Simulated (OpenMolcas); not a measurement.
## Multiconfigurational calculation, with input and output: Co²⁺

System: Co²⁺, among 6 point charges of −1 e at 1.57 Å, octahedron (Oh), whose field is part of the energies.
Method: state-averaged CASSCF, active space 7 electrons in the shell 3d, basis ANO-RCC-VDZP, DKH2 scalar Hamiltonian, spin-orbit coupling by RASSI with atomic mean-field integrals (OpenMolcas).

Input:
```
&GATEWAY
Coord
1

Co 0.0 0.0 0.0
Basis=ANO-RCC-VDZP
Group=XYZ
NoMove
AngMom=0.0 0.0 0.0
AMFI
XField
3 Angstrom 0
1.570000 0.000000 0.000000 -1.000000
0.000000 1.570000 0.000000 -1.000000
0.000000 0.000000 1.570000 -1.000000
&SEWARD
&RASSCF
FileOrb=start.orb
Symmetry=1
Spin=4
nActEl=7 0 0
Inactive=3 6
Ras2=5 0
CIRoot=10 10 1
SDav=10
CIMx=300
Iter=120 100
PrWF=0.3
OrbListing=Nothing
MaxOrb=0
>>> COPY $Project.JobIph JOB001
&RASSCF
FileOrb=start.orb
Symmetry=1
Spin=2
nActEl=7 0 0
Inactive=3 6
Ras2=5 0
CIRoot=40 40 1
SDav=40
CIMx=300
Iter=120 100
PrWF=0.3
OrbListing=Nothing
MaxOrb=0
>>> COPY $Project.JobIph JOB002
&RASSI
NrOfJobIphs=2 10 40
1 2 3 4 5 6 7 8 9 10
1 2 3 4 5 6 7 8 9 10 11 12 13 14 15 16 17 18 19 20 21 22 23 24 25 26 27
28 29 30 31 32 33 34 35 36 37 38 39 40
IphNames
JOB001
JOB002
EJob
SpinOrbit
DIPRint=1.0
SOCoupling=1000.0
Subsets=2
Property=9
'ANGMOM' 1 'ANGMOM' 2 'ANGMOM' 3 'MLTPL  1' 1 'MLTPL  1' 2 'MLTPL  1' 3
'AMFI' 1 'AMFI' 2 'AMFI' 3
SOProperty=3
'ANGMOM' 1 'ANGMOM' 2 'ANGMOM' 3
```

The file start.orb holds starting orbitals from an earlier step. A driver script formed the levels outside the program, from RASSI's spin-orbit matrix and the active-space energies, averaged over the components of each term or state.

Launched with:
```bash
OMP_NUM_THREADS=1 MOLCAS_MEM=1689 MOLCAS_PROJECT=a pymolcas a.inp > a.log  # once for each step of the input, in one work folder
```

Output (extracts):
```
--- SEWARD ---
Basis set label: CO.ANO-RCC...5S4P2D1F.

      Electronic valence basis set:
      ------------------
      Associated Effective Charge  27.000000 au
      Associated Actual Charge     27.000000 au
      Nuclear Model: Point charge

      Shell  nPrim  nBasis  Cartesian Spherical Contaminant
         s      21       5        X
         p      15       4        X
         d      10       2                 X
         f       6       1                 X
                  Relativistic Douglas-Kroll-Hess integrals:
                    - DKH order of Hamiltonian: 2
                    - DKH order of Properties : 0
                  Atomic mean-field integrals
--- RASSCF ---
Wave function specifications:
      -----------------------------

      Number of closed shell electrons          18
      Number of electrons in active shells       7
      Max number of holes in RAS1 space          0
      Max nr of electrons in RAS3 space          0
      Number of inactive orbitals                9
      Number of active orbitals                  5
      Number of secondary orbitals              20
      Spin quantum number                      1.5
      State symmetry                             1
Orbital specifications:
      -----------------------

      Symmetry species                           1   2
                                                ag  au
      Frozen orbitals                            0   0
      Inactive orbitals                          3   6
      Active orbitals                            5   0
      RAS1 orbitals                              0   0
      RAS2 orbitals                              5   0
      RAS3 orbitals                              0   0
      Secondary orbitals                         7  13
      Deleted orbitals                           0   0
      Number of basis functions                 15  19
      Number of CSFs                            10
      Number of root(s) required                10
      Iter CI   SX   CI       RASSCF       Energy    max ROT     max BLB   max BLB  Level Ln srch  Step   QN
          iter iter root      energy       change     param      element    value   shift minimum  type update
 Nr of preliminary CI iterations:   1
      Total energies have been shifted. Add                -1000.00 au
        1   1    6    0  -395.00337410    0.00E+00  -7.48E-02    6  13 1  2.40E-01*  0.54   0.00    SX    NO
        2   1    6    0  -395.04093088   -3.76E-02*  2.97E-02    4  10 2  1.55E-01*  0.74   0.00    SX    NO
        3   1    5    0  -395.05094307   -1.00E-02*  1.63E-02    5  11 2 -5.60E-02*  0.64   0.00    SX    NO
        4   1    5    0  -395.05293508   -1.99E-03*  7.52E-03    6  12 2  3.23E-02*  0.68   0.00    SX    NO
        5   1    5    0  -395.05345905   -5.24E-04* -2.58E-03    6  12 2 -1.51E-02*  0.66   0.69    QN   YES
        6   1    4    0  -395.05361835   -1.59E-04* -6.40E-04    6  13 1  1.92E-03*  0.67   1.04    QN   YES
        7   1    4    0  -395.05362287   -4.52E-06* -4.42E-04    8  15 1  6.43E-04*  0.67   1.69    LS   YES
        8   1    4    0  -395.05362378   -9.07E-07*  9.94E-05    6  12 2  4.20E-04*  0.67   1.00    QN   YES
        9   1    3    0  -395.05362394   -1.64E-07*  1.03E-05    4  11 1 -3.40E-05   0.67   1.08    QN   YES
       10   1    3    0  -395.05362394   -1.29E-09   8.13E-07    5  11 2 -6.12E-06   0.67   1.06    QN   YES
      Convergence after 10 iterations
       11   1    3    0  -395.05362394   -2.86E-11   8.13E-07    6  12 2 -1.88E-06   0.67   1.06    QN   YES
      Natural orbitals and occupation numbers for root  1
      sym 1:   1.087812   1.912188   1.087812   1.912188   1.000000
      Natural orbitals and occupation numbers for root  2
      sym 1:   1.965110   1.034890   1.034890   1.965110   1.000000
      Natural orbitals and occupation numbers for root  3
      sym 1:   1.974049   1.974049   1.000000   1.025951   1.025951
::    RASSCF root number  1 Total energy:  -1395.09999809
::    RASSCF root number  2 Total energy:  -1395.09999809
::    RASSCF root number  3 Total energy:  -1395.09999809
::    RASSCF root number  4 Total energy:  -1395.07227555
::    RASSCF root number  5 Total energy:  -1395.07227555
::    RASSCF root number  6 Total energy:  -1395.07227555
::    RASSCF root number  7 Total energy:  -1395.03885187
::    RASSCF root number  8 Total energy:  -1394.99352221
::    RASSCF root number  9 Total energy:  -1394.99352221
::    RASSCF root number 10 Total energy:  -1394.99352221
--- RASSCF ---
Wave function specifications:
      -----------------------------

      Number of closed shell electrons          18
      Number of electrons in active shells       7
      Max number of holes in RAS1 space          0
      Max nr of electrons in RAS3 space          0
      Number of inactive orbitals                9
      Number of active orbitals                  5
      Number of secondary orbitals              20
      Spin quantum number                      0.5
      State symmetry                             1
Orbital specifications:
      -----------------------

      Symmetry species                           1   2
                                                ag  au
      Frozen orbitals                            0   0
      Inactive orbitals                          3   6
      Active orbitals                            5   0
      RAS1 orbitals                              0   0
      RAS2 orbitals                              5   0
      RAS3 orbitals                              0   0
      Secondary orbitals                         7  13
      Deleted orbitals                           0   0
      Number of basis functions                 15  19
      Number of CSFs                            40
      Number of root(s) required                40
      Iter CI   SX   CI       RASSCF       Energy    max ROT     max BLB   max BLB  Level Ln srch  Step   QN
          iter iter root      energy       change     param      element    value   shift minimum  type update
 Nr of preliminary CI iterations:   1
      Total energies have been shifted. Add                -1000.00 au
        1   1    3    0  -394.93306135    0.00E+00   4.96E-03    4  11 1 -1.51E-02*  0.66   0.00    SX    NO
        2   1    5    0  -394.93336559   -3.04E-04* -1.41E-03    4  10 2 -1.31E-02*  0.65   0.00    SX    NO
        3   1    5    0  -394.93341480   -4.92E-05*  1.02E-03    4  11 1 -3.09E-03*  0.66   0.00    SX    NO
        4   1    5    0  -394.93342515   -1.04E-05* -4.41E-04    4  10 2 -2.58E-03*  0.65   0.00    SX    NO
        5   1    4    0  -394.93342760   -2.45E-06*  1.60E-04    4  10 2  1.00E-03*  0.65   0.67    QN   YES
        6   1    4    0  -394.93342842   -8.24E-07*  1.16E-05    4  10 2 -4.88E-05   0.65   1.01    QN   YES
        7   1    3    0  -394.93342843   -4.25E-09   5.58E-06    4  10 2 -1.76E-05   0.65   1.44    QN   YES
      Convergence after  7 iterations
        8   1    3    0  -394.93342843   -5.07E-10   5.58E-06    4  11 1  1.92E-06   0.65   1.44    QN   YES
      Natural orbitals and occupation numbers for root  1
      sym 1:   1.898938   1.934393   0.201760   1.940084   1.024825
      Natural orbitals and occupation numbers for root  2
      sym 1:   1.950005   1.914550   1.024825   1.908859   0.201760
      Natural orbitals and occupation numbers for root  3
      sym 1:   1.084262   1.888399   1.104573   1.895566   1.027200
::    RASSCF root number  1 Total energy:  -1395.02710950
::    RASSCF root number  2 Total energy:  -1395.02710950
::    RASSCF root number  3 Total energy:  -1395.00781478
::    RASSCF root number  4 Total energy:  -1395.00781478
::    RASSCF root number  5 Total energy:  -1395.00781478
::    RASSCF root number  6 Total energy:  -1395.00544712
::    RASSCF root number  7 Total energy:  -1395.00544712
::    RASSCF root number  8 Total energy:  -1395.00544712
::    RASSCF root number  9 Total energy:  -1394.99043549
::    RASSCF root number 10 Total energy:  -1394.98008578
::    RASSCF root number 11 Total energy:  -1394.98008578
::    RASSCF root number 12 Total energy:  -1394.98008578
::    RASSCF root number 13 Total energy:  -1394.96861637
::    RASSCF root number 14 Total energy:  -1394.96861637
::    RASSCF root number 15 Total energy:  -1394.96861637
::    RASSCF root number 16 Total energy:  -1394.96811552
::    RASSCF root number 17 Total energy:  -1394.96811552
::    RASSCF root number 18 Total energy:  -1394.96811552
::    RASSCF root number 19 Total energy:  -1394.95923376
::    RASSCF root number 20 Total energy:  -1394.95923376
::    RASSCF root number 21 Total energy:  -1394.94489020
::    RASSCF root number 22 Total energy:  -1394.94489020
::    RASSCF root number 23 Total energy:  -1394.94489020
::    RASSCF root number 24 Total energy:  -1394.94377957
::    RASSCF root number 25 Total energy:  -1394.94377957
::    RASSCF root number 26 Total energy:  -1394.94279837
::    RASSCF root number 27 Total energy:  -1394.94279837
::    RASSCF root number 28 Total energy:  -1394.94279837
::    RASSCF root number 29 Total energy:  -1394.88524460
::    RASSCF root number 30 Total energy:  -1394.88524460
--- RASSI ---
SPIN-FREE ENERGIES:
  (Shifted by EMIN (a.u.) =      -1395.0999980902)

 SF State       Relative EMIN(au)   Rel lowest level(eV)    D:o, cm**(-1)      L_eff

     1             0.0000000000        0.0000000000              0.0000         3.0
     2             0.0000000000        0.0000000000              0.0000         3.0
     3             0.0000000000        0.0000000000              0.0000         3.0
     4             0.0277225366        0.7543686513           6084.3935         3.0
     5             0.0277225366        0.7543686513           6084.3935         3.0
     6             0.0277225366        0.7543686513           6084.3935         3.0
     7             0.0611462193        1.6638733900          13420.0439         3.0
    11             0.0728885939        1.9833996803          15997.1973         4.0
    12             0.0728885939        1.9833996803          15997.1973         4.0
    13             0.0921833061        2.5084355486          20231.8971         4.3
    14             0.0921833061        2.5084355486          20231.8971         4.3
    15             0.0921833061        2.5084355486          20231.8971         4.3
    16             0.0945509681        2.5728629125          20751.5389         3.9
    17             0.0945509681        2.5728629125          20751.5389         3.9
    18             0.0945509681        2.5728629125          20751.5389         3.9
    10             0.1064758781        2.8973562452          23368.7541         1.1
     8             0.1064758781        2.8973562452          23368.7541         1.1
     9             0.1064758781        2.8973562452          23368.7541         1.1
    19             0.1095625970        2.9813501453          24046.2106         4.0
    20             0.1199123124        3.2629802484          26317.7106         2.8
    21             0.1199123124        3.2629802484          26317.7106         2.8
    22             0.1199123124        3.2629802484          26317.7106         2.8
    23             0.1313817204        3.5750787385          28834.9546         4.4
    24             0.1313817204        3.5750787385          28834.9546         4.4
    25             0.1313817204        3.5750787385          28834.9546         4.4
    26             0.1318825728        3.5887076278          28944.8791         4.7
    27             0.1318825728        3.5887076278          28944.8791         4.7
    28             0.1318825728        3.5887076278          28944.8791         4.7
    29             0.1407643271        3.8303924748          30894.1988         4.2
    30             0.1407643271        3.8303924748          30894.1988         4.2
    31             0.1551078857        4.2207005888          34042.2460         3.1
    32             0.1551078857        4.2207005888          34042.2460         3.1
    33             0.1551078857        4.2207005888          34042.2460         3.1
    34             0.1562185199        4.2509224842          34286.0021         3.2
    35             0.1562185199        4.2509224842          34286.0021         3.2
    36             0.1571997205        4.2776223118          34501.3507         4.2
    37             0.1571997205        4.2776223118          34501.3507         4.2
    38             0.1571997205        4.2776223118          34501.3507         4.2
    39             0.2147534903        5.8437401726          47132.9431         3.0
    40             0.2147534903        5.8437401726          47132.9431         3.0
Eigenvalues of complex Hamiltonian:
   -----------------------------------
  (Shifted by EMIN (a.u.) =      -1395.0999980902)

 SO State       Relative EMIN(au)   Rel lowest level(eV)    D:o, cm**(-1)     J-value

     1            -0.0031605361        0.0000000000              0.0000         3.5
     2            -0.0031605361        0.0000000000              0.0000         3.5
     3            -0.0015217207        0.0445944402            359.6784         2.7
     4            -0.0015217207        0.0445944402            359.6784         3.6
     5            -0.0015217207        0.0445944402            359.6784         2.9
     6            -0.0015217207        0.0445944402            359.6784         3.3
     7             0.0011852188        0.1182540163            953.7830         2.6
     8             0.0011852188        0.1182540163            953.7830         2.6
     9             0.0011852188        0.1182540163            953.7830         2.5
    10             0.0011852188        0.1182540163            953.7830         2.4
    11             0.0016477061        0.1308389358           1055.2872         2.3
    12             0.0016477061        0.1308389358           1055.2872         2.3
    13             0.0271074011        0.8236325316           6643.0444         2.9
    14             0.0271074011        0.8236325316           6643.0444         2.9
    15             0.0273739934        0.8308868773           6701.5546         2.6
    16             0.0273739934        0.8308868773           6701.5546         2.8
    17             0.0273739934        0.8308868773           6701.5546         2.9
    18             0.0273739934        0.8308868773           6701.5546         2.8
    19             0.0278199587        0.8430222119           6799.4327         2.6
    20             0.0278199587        0.8430222119           6799.4327         2.7
    21             0.0278199587        0.8430222119           6799.4327         2.6
    22             0.0278199587        0.8430222119           6799.4327         2.8
    23             0.0286935826        0.8667947272           6991.1710         2.5
    24             0.0286935826        0.8667947272           6991.1710         2.5
    25             0.0612705219        1.7532584071          14140.9827         2.5
    26             0.0612705219        1.7532584071          14140.9827         2.7
    27             0.0612705219        1.7532584071          14140.9827         2.7
    28             0.0612705219        1.7532584071          14140.9827         2.5
    29             0.0726379978        2.0625831837          16635.8553         3.0
    30             0.0726379978        2.0625831837          16635.8553         3.0
    31             0.0726379978        2.0625831837          16635.8553         3.6
    32             0.0726379978        2.0625831837          16635.8553         3.6
    33             0.0908236551        2.5574401290          20627.1457         3.9
    34             0.0908236551        2.5574401290          20627.1457         3.9
    35             0.0908236551        2.5574401290          20627.1457         3.3
    36             0.0908236551        2.5574401290          20627.1457         3.3
    37             0.0933242662        2.6254852215          21175.9664         3.5
    38             0.0933242662        2.6254852215          21175.9664         3.5
    39             0.0945854103        2.6598027010          21452.7555         3.0
    40             0.0945854103        2.6598027010          21452.7555         3.0
    41             0.0945854103        2.6598027010          21452.7555         3.3
Weights of the five most important spin-orbit-free states for each spin-orbit state.

 SO State  Total energy (au)           Spin-free states, spin, and weights
 -------------------------------------------------------------------------------------------------------
    1        -0.003161       3 1.5  0.3322    2 1.5  0.3322    1 1.5  0.3322   19 0.5  0.0008    4 1.5  0.0007
    2        -0.003161       1 1.5  0.3322    2 1.5  0.3322    3 1.5  0.3322   19 0.5  0.0008    6 1.5  0.0007
    3        -0.001522       3 1.5  0.5182    2 1.5  0.3470    1 1.5  0.1257    4 1.5  0.0029    6 1.5  0.0026
    4        -0.001522       1 1.5  0.5647    3 1.5  0.2139    2 1.5  0.2122    5 1.5  0.0028    6 1.5  0.0026
    5        -0.001522       2 1.5  0.4221    1 1.5  0.3057    3 1.5  0.2630    6 1.5  0.0027    4 1.5  0.0027
    6        -0.001522       2 1.5  0.3398    3 1.5  0.3260    1 1.5  0.3250    5 1.5  0.0027    6 1.5  0.0026
    7         0.001185       3 1.5  0.4419    2 1.5  0.3920    1 1.5  0.1490    5 1.5  0.0072    6 1.5  0.0058
    8         0.001185       3 1.5  0.4336    2 1.5  0.4324    1 1.5  0.1169    5 1.5  0.0066    6 1.5  0.0055
    9         0.001185       1 1.5  0.5059    2 1.5  0.2613    3 1.5  0.2157    4 1.5  0.0079    6 1.5  0.0037
   10         0.001185       1 1.5  0.5387    2 1.5  0.2248    3 1.5  0.2194    4 1.5  0.0071    6 1.5  0.0051
   11         0.001648       2 1.5  0.3324    3 1.5  0.3324    1 1.5  0.3324    6 1.5  0.0008    5 1.5  0.0008
   12         0.001648       1 1.5  0.3324    3 1.5  0.3324    2 1.5  0.3324    5 1.5  0.0008    6 1.5  0.0008
```

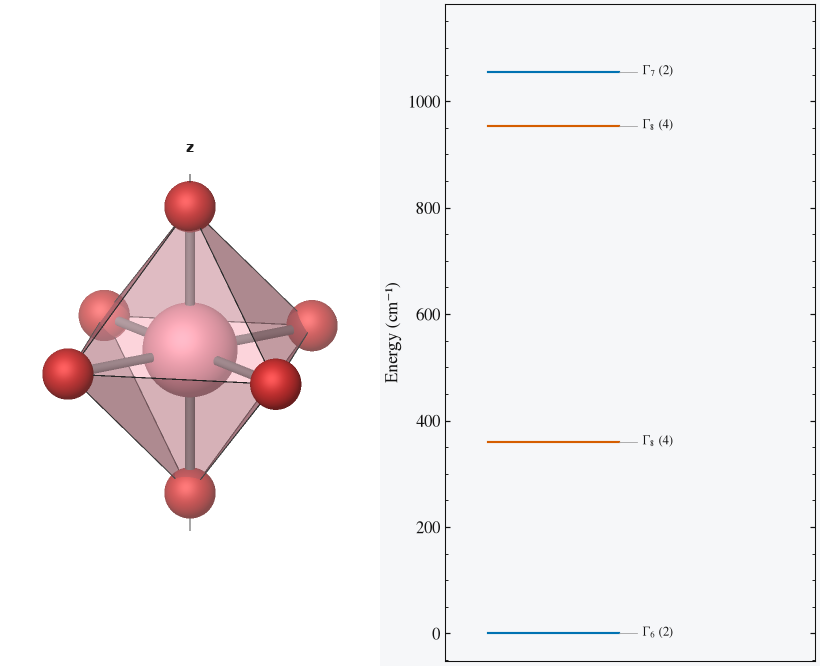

Co²⁺ (3d⁷) among 6 point charges of −1 e at 1.57 Å, arranged as: octahedron (Oh), with its levels. Labels give the representation in O, Td, D4 or D3 as the site allows (double group for half-integer spin) where it could be assigned and, in brackets, the degeneracy; spin-free states, where drawn, share the zero of the spin-orbit levels. The ground level is Γ₆, a Kramers doublet, 100 % from states of spin multiplicity 4. Its principal g values are 4.50, 4.50 and 4.50, isotropic. The next level lies at 360 cm⁻¹ (Γ₈).

Key numbers:

- outcome: converged
- energy of the lowest spin-free term: −1395.10000 hartree
- energy of the lowest spin-orbit level: −1395.10316 hartree
- largest spread among components of a term: 0.0 cm⁻¹
- hardware: 1 thread of Intel Xeon (Granite Rapids), 128 GiB of memory available, shared host
- wall time: 6.4 s

Remarks:

Without dynamic correlation the splittings between terms come out too large, often by 20 to 50 %. Limits: point charges lack covalency, field too small at true ligand charges; small active space favours high spin, ground spin may be wrong.
